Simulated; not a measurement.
**LiPd (P-6m2): phonons along a line and the smearing**

Aim: see how the phonons of LiPd (P-6m2) along the first symmetry line respond to the electronic smearing. The first relaxation steps of the session are not shown, so no cell shown is the starting entry, unless a step says so.

Main program and level: unnamed code; DFT PBEsol, scalar-relativistic, plane waves, PAW; PAW set soft_1.

## (1) The cell after earlier relaxation steps

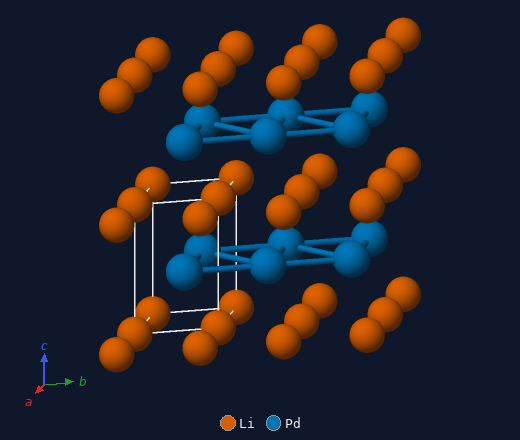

The cell as given, slightly off an axis (lithium orange, palladium blue). 2×3×2 cells are drawn. Some periodic images of atoms are drawn too.

## (2) Relaxing tightly for phonons

Phonons are second derivatives about the minimum, so the remaining forces must be small: the thresholds are tightened. Earlier relaxation steps are not shown.

File input.yaml:

```yaml
crystal:
  lattice:
    - [2.7386010815, 0.0, 0.0]
    - [-1.3693005408, 2.3716981074, 0.0]
    - [0.0, 0.0, 4.1553004853]
  atoms:
    - { symbol: Li, position: [0.0, 0.0, 0.0] }
    - { symbol: Pd, position: [0.3333333333, 0.6666666667, 0.5] }
kpoints:
  mp_grid: { grid: [12, 12, 8] }
hamiltonian:
  xc: pbesol
  pseudopotentials: { kind: paw, paw: { folder: soft_1 }, xc_functional: pbe }
scf:
  occupations: { method: methfessel_paxton, width: 0.2 }
output:
  forces: true
  stress: true
  eigenvalues: true
relax:
  adjacent_minimum: "off"
  f_tol: 0.001
  max_steps: 60
  cell: { stress_tol: 0.01 }
```

Command:

```sh
$ dft run input.yaml --threads 4 --pin off --max-ram 12288MiB --backend cpu --events-out ev --progress --plain --runs-dir out
```

Numbers of over 12 decimals in the logs are rounded to 6 here.

The log of the run:

```text
[the first part of the log is left out]
  E_xc         = -147.245158
  E_vxc        = -187.168894  (∫ρ·V_xc dr)
  E_paw        = -3768.144248  (= ΣΔE_a)
  E_vpaw       = -443.909017  (= ΣTr[D̂ρ^β])
  E_aug_tail   = 0.000483  (compensation charges beyond the density's cutoff)
  E_ewald      = -2348.726514
  E_core_change = 0.302525  (= ΣΔE_core)
  E_smearing   = 0.000224  (= −TS)
  E_closure    = -0.000000  (closes the sum)
  Σ components = -7110.502043   (vs F -7110.502043, Δ=0.00e0)
--- Forces (eV/Å), atoms counted from 1 ---
  atom   1  Li    -0.00000000     0.00000000    -0.00000000
  atom   2  Pd     0.00000000    -0.00000000     0.00000000
  max |Σ_I F_I| component: 4.45e-17 eV/Å
--- Stress (GPa, compression-positive) ---
       -0.008185       0.000000       0.000000
        0.000000      -0.008185       0.000000
        0.000000       0.000000      -0.005390
  P = ⅓ Tr σ = -0.0073 GPa (-0.073 kbar)
--- Band table (eV; the first three rows and the last of 95) ---
  k-point 0: bands = ["-72.1665", "-37.8755", "-37.7545", "-37.7545", "-32.9918", "5.8391", "7.9233", "9.2577", "9.2577", "10.8745", "10.8745", "12.9634", "19.4954", "28.7757", "28.7757"]
  k-point 1: bands = ["-72.1665", "-37.8760", "-37.7545", "-37.7545", "-32.9911", "5.8926", "7.9930", "9.2595", "9.2595", "10.8675", "10.8675", "12.5166", "20.1258", "28.7865", "28.7865"]
  k-point 2: bands = ["-72.1665", "-37.8775", "-37.7545", "-37.7545", "-32.9893", "6.0209", "8.2272", "9.2640", "9.2640", "10.8509", "10.8509", "11.5295", "21.6554", "28.7771", "28.7771"]
  k-point 94: bands = ["-72.1222", "-37.9902", "-37.9889", "-37.8264", "-32.9404", "8.5550", "8.9066", "8.9385", "9.1512", "10.2595", "14.9554", "17.4673", "18.1737", "19.2250", "19.5601"]
--- Relaxed structure (3 steps of the walk, 3 accepted, 1 SCFs on fresh bases) ---
  F+E_penalty+E_count = -7110.50204278 eV   max|allowed force component| = 4.250e-17 eV/Å   (the final SCF, on the basis selected at the relaxed cell)
  cell:  # Å, volume = 27.0004 Å³
    - [2.738204, 2.8863324355049688e-11, 0]
    - [-1.369102, 2.371354, 0]
    - [0, 0, 4.158226]
  atoms:
    - { symbol: Li, position: [0, -2.775557561562891e-17, 0] }
    - { symbol: Pd, position: [0.333333, 0.666667, 0.5] }
```

It took 3.2 s on 4 threads of Arm Neoverse V2, shared host; peak memory 0.35 GiB.

Little changed from the start: no atom moved by 0.005 Å and no cell edge by 0.1 %.

Numbers from this step:

```yaml
pressure: -0.007253 GPa
volume_per_atom: 13.50 Å³/atom
metallic_on_mesh: yes
gap_on_the_k_mesh: 0 eV
```

The largest force is now zero by symmetry and the largest stress component 0.0082 GPa, small enough for phonons.

## (3) Phonons along a line: Fermi–Dirac smearing of 0.1 eV

The smearing blurs the Fermi surface that screens the phonons; a Fermi–Dirac width is an electronic temperature.

File input.yaml:

```yaml
crystal:
  lattice:
    - [2.7382042933, 0.0, 0.0]
    - [-1.3691021467, 2.3713544788, 0.0]
    - [0.0, 0.0, 4.1582263998]
  atoms:
    - { symbol: Li, position: [0.0, 0.0, 0.0] }
    - { symbol: Pd, position: [0.3333333333, 0.6666666667, 0.5] }
kpoints:
  mp_grid: { grid: [24, 24, 12] }
hamiltonian:
  xc: pbesol
  pseudopotentials: { kind: paw, paw: { folder: soft_1 }, xc_functional: pbe }
scf:
  occupations: { method: fermi_dirac, width: 0.1 }
output:
  eigenvalues: true
phonons:
  method: dfpt
  qpoints:
    - [0, 0, 0]
    - [0.041666667, 0.0, 0.0]
    - [0.125, 0.0, 0.0]
    - [0.208333333, 0.0, 0.0]
    - [0.291666667, 0.0, 0.0]
    - [0.375, 0.0, 0.0]
    - [0.458333333, 0.0, 0.0]
```

The log of the run:

```text
The run solves and reports these wavevectors of phonons.qpoints, in the list's order, at another value: [0.041666667, 0.0, 0.0] as [0.041667, 0.0, 0.0], [0.208333333, 0.0, 0.0] as [0.208333, 0.0, 0.0], [0.291666667, 0.0, 0.0] as [0.291667, 0.0, 0.0], [0.458333333, 0.0, 0.0] as [0.458333, 0.0, 0.0].
[...]
Crystal: 2 atoms, lattice volume = 27.000 Å³
Basis set: ecut = 420 eV, 523 PW (Γ), exchange–correlation on 40×40×60 points (8 copies of the dense FFT grid, shifted against one another)
Bands: 15, of which v1, the nominal top of the filled ones, is band 11 counted from 1 (10 counted from 0)
Symmetry: 12 space group operations
k-points: 427 of 6912 (time reversal used)
[...]
SCF iter   1: F=—  HF=-7115.183801 eV  |F-HF|=—  |Δ(HF+E_count)|=         —  Δρ=2.58e-1  dr2=2.99e1  ethr=3.10e-3  ⟨swp⟩=5.3  Hψ=28686  notcnv=0
[...]
SCF iter  10: F=-7110.513940 eV  HF=-7110.513940 eV  |F-HF|=0.00e0  |Δ(HF+E_count)|=  5.46e-12  Δρ=1.68e-8  dr2=1.13e-13  ethr=1.00e-12  ⟨swp⟩=5.1  Hψ=23712  notcnv=0
the search or the solves at the SCF's close seem to have found levels that the self-consistency loop had missed (the run counts 2). By its estimate they hold under 1e-12 electrons; where the run keeps them, the occupations were computed again with them
SCF 1 converged in 10 iterations: F = -7110.513940 eV  dr2 = 1.13e-13
[...]
NSCF: frozen V_eff on 427 k-points
[...]
DFPT response loops at q = (0, 0, 0) (fractional): preconditioner auto → Kerker (q_TF=auto, 2.616 Å⁻¹) (partly filled bands, converged f_vac=0.000); β = 1.00, the filter's whole step (`scf.mixing.beta` (0.50) is not read by the response loops under this deck's `scf.mixing.preconditioner`; to damp them name `kerker` or `kerker_dos`, under which they read `scf.mixing.beta`, and type it under 1.00, their step now; both keys bind the ground state too); Broyden in place of MSR1
[...]
SCF converged after 10 iterations
Free energy (F): -7110.513940 eV
[...]
Internal energy: -7110.492834 eV  (E = F + TS)
E sigma→0 (E₀):  -7110.503387 eV
Entropy (-TS):   -0.021106 eV (-10.553 meV/atom)
Fermi energy:    11.936154 eV
[...]
--- Band table (eV; the first three rows and the last of 427) ---
  k-point 0: bands = [... 7 lower, 9.2729, 9.2729, 10.8801, 10.8801, 12.9620, 19.4931, 28.7667, 28.7667]
  k-point 1: bands = [... 7 lower, 9.2737, 9.2737, 10.8769, 10.8769, 12.7523, 19.7845, 28.7728, 28.7728]
  k-point 2: bands = [... 7 lower, 9.2761, 9.2761, 10.8682, 10.8682, 12.2176, 20.5631, 28.7799, 28.7799]
  k-point 426: bands = [... 7 lower, 8.9531, 9.1661, 10.2621, 14.9457, 17.4613, 18.1803, 19.2338, 19.5668]
--- Phonons (Γ-DFPT): 4 representative perturbations + reference (Σ response iterations 14) ---
  ASR residual: 2.398e-4 → 0.000e0 eV/Å²; symmetrization residual: 2.712e-7 eV/Å²
  ASR residual per site (eV/Å²): 3.66e-6 2.40e-4
  Γ frequencies (cm⁻¹): 0.00 0.00 0.00 190.07 190.07 406.57
  non-analytic LO–TO correction: not included (Born effective charges unavailable; polar crystals: no LO–TO splitting at Γ)
--- Phonons (arbitrary-q DFPT): 7 explicit q-points ---
  q = [0, 0, 0] (of the zone-centre solve; hermiticity 1.37e-7, symmetrization 2.96e-11): -0.00 0.00 0.00 190.07 190.07 406.57
  q = [0.041667, 0, 0] (4 solved perturbations in 12264 linear systems a pass and spin channel, the states on 4032 of 6912 k-point pairs; hermiticity 1.08e-7, symmetrization 3.42e-12): 10.50 15.62 30.52 191.90 198.64 406.28
[...]
sum rule: each row above includes the acoustic sum rule's correction from the zone centre's row sums; it moved no ω² by more than (0.78 cm⁻¹)²
```

Run time: 9.1 min. Hardware: 4 threads; peak memory 3.5 GiB.

Each wavevector solved by linear response. Table of frequency by |q| along the line:

```tsv
|q| along the line (Å⁻¹)	mode 1 (cm⁻¹)	mode 2 (cm⁻¹)	mode 3 (cm⁻¹)	mode 4 (cm⁻¹)	mode 5 (cm⁻¹)	mode 6 (cm⁻¹)
0.000	0	0	0	190	190	407
0.110	10.5	15.6	30.5	192	199	406
0.331	31.8	45.0	86.8	205	254	404
0.552	54.2	70.8	133	225	326	400
0.773	77.2	91.7	167	246	391	395
0.994	99.5	106	188	262	389	438
1.214	114	115	198	271	384	463
```

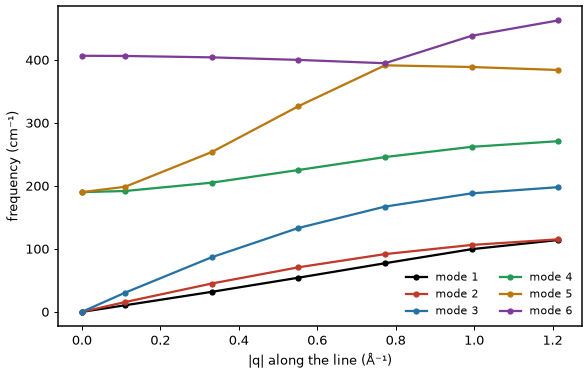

Frequency against |q| along the line.

## (4) Phonons along a line: Fermi–Dirac smearing of 0.25 eV

The smearing blurs the Fermi surface that screens the phonons; a Fermi–Dirac width is an electronic temperature.

input.yaml, as its differences from that of step 3:

```diff
@@ -14,3 +14,3 @@
 scf:
-  occupations: { method: fermi_dirac, width: 0.1 }
+  occupations: { method: fermi_dirac, width: 0.25 }
 output:
```

Wider smearing eases the sum over k-points of a metal but moves the result away from its zero-temperature value.

The log of the run:

```text
band count auto-derived: 16 (N_el = 21.0; filled up to band 11; 15 by the electrons, moments and atoms)
[...]
Crystal: 2 atoms, lattice volume = 27.000 Å³
Basis set: ecut = 420 eV, 523 PW (Γ), exchange–correlation on 40×40×60 points (8 copies of the dense FFT grid, shifted against one another)
Bands: 16, of which v1, the nominal top of the filled ones, is band 11 counted from 1 (10 counted from 0)
Symmetry: 12 space group operations
k-points: 427 of 6912 (time reversal used)
[...]
SCF iter   1: F=—  HF=-7115.300027 eV  |F-HF|=—  |Δ(HF+E_count)|=         —  Δρ=2.59e-1  dr2=3.02e1  ethr=3.10e-3  ⟨swp⟩=5.0  Hψ=30037  notcnv=0
[...]
SCF iter  10: F=-7110.570054 eV  HF=-7110.570054 eV  |F-HF|=1.82e-12  |Δ(HF+E_count)|=  2.64e-11  Δρ=2.14e-8  dr2=2.44e-13  ethr=1.00e-12  ⟨swp⟩=5.0  Hψ=24826  notcnv=0
[...]
SCF 1 converged in 10 iterations: F = -7110.570054 eV  dr2 = 2.44e-13
[...]
SCF converged after 10 iterations
Free energy (F): -7110.570054 eV
[...]
Internal energy: -7110.431234 eV  (E = F + TS)
E sigma→0 (E₀):  -7110.500644 eV
Entropy (-TS):   -0.138820 eV (-69.410 meV/atom)
Fermi energy:    11.950166 eV
[...]
--- Band table (eV; the first three rows and the last of 427) ---
  k-point 0: bands = [... 7 lower, 9.2291, 9.2291, 10.8510, 10.8510, 12.9632, 19.4932, 28.7837, 28.7837, ... 1 higher]
  k-point 1: bands = [... 7 lower, 9.2300, 9.2300, 10.8478, 10.8478, 12.7537, 19.7844, 28.7898, 28.7898, ... 1 higher]
  k-point 2: bands = [... 7 lower, 9.2323, 9.2323, 10.8392, 10.8392, 12.2195, 20.5625, 28.7970, 28.7970, ... 1 higher]
  k-point 426: bands = [... 7 lower, 8.9140, 9.1257, 10.2420, 14.9625, 17.4701, 18.1617, 19.2110, 19.5497, ... 1 higher]
[...]
ASR residual: 3.709e-4 → 0.000e0 eV/Å²; symmetrization residual: 2.264e-7 eV/Å²
  ASR residual per site (eV/Å²): 1.60e-5 3.71e-4
  Γ frequencies (cm⁻¹): 0.00 0.00 0.00 189.94 189.94 409.12
[...]
--- Phonons (arbitrary-q DFPT): 7 explicit q-points ---
[...]
```

Elapsed: 9.4 min, on 4 threads; peak memory 3.7 GiB; 36 min of CPU time.

Each wavevector solved by linear response. Table of frequency by |q| along the line:

```tsv
|q| along the line (Å⁻¹)	mode 1 (cm⁻¹)	mode 2 (cm⁻¹)	mode 3 (cm⁻¹)	mode 4 (cm⁻¹)	mode 5 (cm⁻¹)	mode 6 (cm⁻¹)
0.000	0	0	0	190	190	409
0.110	10.7	15.4	30.4	192	198	409
0.331	32.4	44.7	86.4	205	252	407
0.552	55.0	70.1	132	225	325	402
0.773	78.1	90.7	166	246	389	397
0.994	99.7	105	187	262	391	437
1.214	113	114	197	271	387	461
```

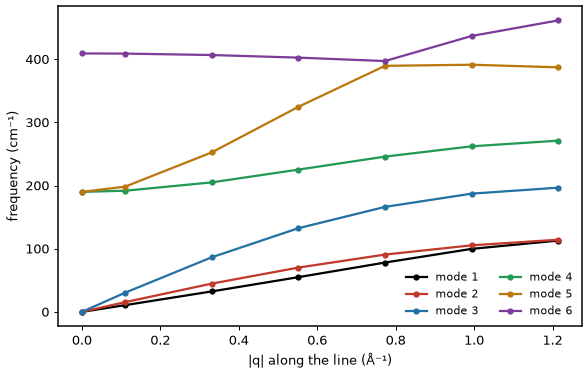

Frequency, plotted against |q| along the line.

Against step 3 (now smearing width 0.25 eV), the free energy moves by -28.1 meV an atom.

## (5) Phonons along a line: Fermi–Dirac smearing of 0.04 eV

Each wavevector is solved by itself, so no interpolation smooths a dip of the branch.

input.yaml, as its differences from that of step 4:

```diff
@@ -14,3 +14,3 @@
 scf:
-  occupations: { method: fermi_dirac, width: 0.25 }
+  occupations: { method: fermi_dirac, width: 0.04 }
 output:
```

Narrower smearing comes nearer the zero-temperature value but asks more of the mesh.

The log of the run:

```text
[...]
Crystal: 2 atoms, lattice volume = 27.000 Å³
Basis set: ecut = 420 eV, 523 PW (Γ), exchange–correlation on 40×40×60 points (8 copies of the dense FFT grid, shifted against one another)
Bands: 15, of which v1, the nominal top of the filled ones, is band 11 counted from 1 (10 counted from 0)
Symmetry: 12 space group operations
k-points: 427 of 6912 (time reversal used)
[...]
SCF iter   1: F=—  HF=-7115.164870 eV  |F-HF|=—  |Δ(HF+E_count)|=         —  Δρ=2.58e-1  dr2=2.98e1  ethr=3.10e-3  ⟨swp⟩=5.9  Hψ=29419  notcnv=0
[...]
SCF iter  10: F=-7110.505005 eV  HF=-7110.505005 eV  |F-HF|=1.82e-12  |Δ(HF+E_count)|=  9.09e-12  Δρ=3.49e-8  dr2=4.69e-13  ethr=1.00e-12  ⟨swp⟩=6.3  Hψ=26039  notcnv=0
[...]
SCF 1 converged in 10 iterations: F = -7110.505005 eV  dr2 = 4.69e-13
[...]
SCF converged after 10 iterations
Free energy (F): -7110.505005 eV
[...]
Internal energy: -7110.501605 eV  (E = F + TS)
E sigma→0 (E₀):  -7110.503305 eV
Entropy (-TS):   -0.003400 eV (-1.700 meV/atom)
Fermi energy:    11.924454 eV
[...]
--- Band table (eV; the first three rows and the last of 427) ---
  k-point 0: bands = [... 7 lower, 9.2827, 9.2827, 10.8854, 10.8854, 12.9614, 19.4927, 28.7628, 28.7628]
  k-point 1: bands = [... 7 lower, 9.2835, 9.2835, 10.8822, 10.8822, 12.7517, 19.7842, 28.7688, 28.7688]
  k-point 2: bands = [... 7 lower, 9.2859, 9.2859, 10.8735, 10.8735, 12.2169, 20.5629, 28.7760, 28.7760]
  k-point 426: bands = [... 7 lower, 8.9619, 9.1752, 10.2654, 14.9415, 17.4590, 18.1845, 19.2390, 19.5705]
[...]
ASR residual: 1.938e-4 → 0.000e0 eV/Å²; symmetrization residual: 2.858e-7 eV/Å²
  ASR residual per site (eV/Å²): 2.45e-6 1.94e-4
  Γ frequencies (cm⁻¹): 0.00 0.00 0.00 189.52 189.52 406.17
[...]
--- Phonons (arbitrary-q DFPT): 7 explicit q-points ---
[...]
```

Run time: 8.9 min. Hardware: 4 threads; peak memory 3.5 GiB; 34 min of CPU time.

(Continued in part 2 of 2.)

[Logs are printed without paths, hosts, clocks, repeated set-up lines and the standing remarks that a program may print on its own settings, such as how far it seeks lower states.]

[Hosts, paths, dates, database ids (printed as entryN), source tags and the programs' standing remarks are cut or masked in the printed files.]
